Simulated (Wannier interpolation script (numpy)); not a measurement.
# How InSb turns charge current into spin current

InSb, tetragonal, space group I4̄m2 (No. 119), with a = 5.889 Å and c = 3.273 Å. Bands with spin–orbit coupling from PBE in the unnamed code were turned into Wannier functions on 5 × 5 × 5 k-points and interpolated to 95 × 95 × 95 for the sum, with Fermi occupations at 300 K. The component σ^z_xy gives the flow along x of spin along z when the field points along y; the unit is (ħ/e) S/cm, and numbers given in ħ/2e are twice as large. Here x lies along a and z along c.

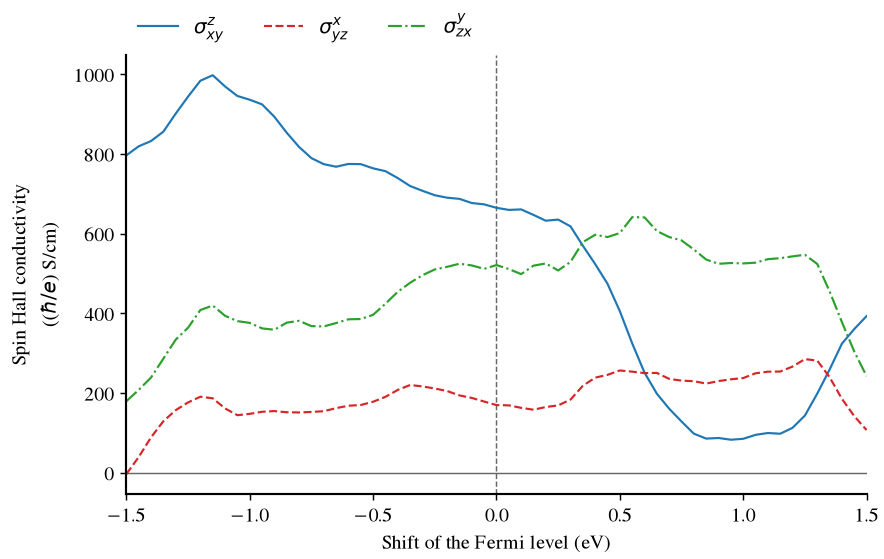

The component σ^z_xy of the neutral crystal, at zero shift, is 665 (ħ/e) S/cm. Moving the Fermi level by 0.1 eV either way leaves it at 660 to 677 (ħ/e) S/cm. σ^z_xy keeps its sign over the range shown. σ^z_xy lies farthest from zero at −1.15 eV, with 998 (ħ/e) S/cm. Quantum ESPRESSO, with its own potentials, gives 652 (ħ/e) S/cm for the same cell (σ^z_xy). The other components shown are σ^x_yz = 170 and σ^y_zx = 521 (ħ/e) S/cm at the Fermi level, so the response depends on how spin and current lie to the crystal axes. The shift moves the filling alone; the bands stay those of the pure crystal. This is the intrinsic part alone; skew scattering and side jump are left out. This is not the usual form of InSb, which has the space group F4̄3m.

Values given without a source come from calculations.

Cost of the run (Wannier interpolation script, sums over meshes up to 95×95×95, PBE, spin-orbit, InSb, 2 atoms, k-mesh 5×5×5, cutoff 420 eV): 33 s of wall time on 2 threads of Arm Neoverse V2, shared host. The earlier runs whose files it reads are not counted.
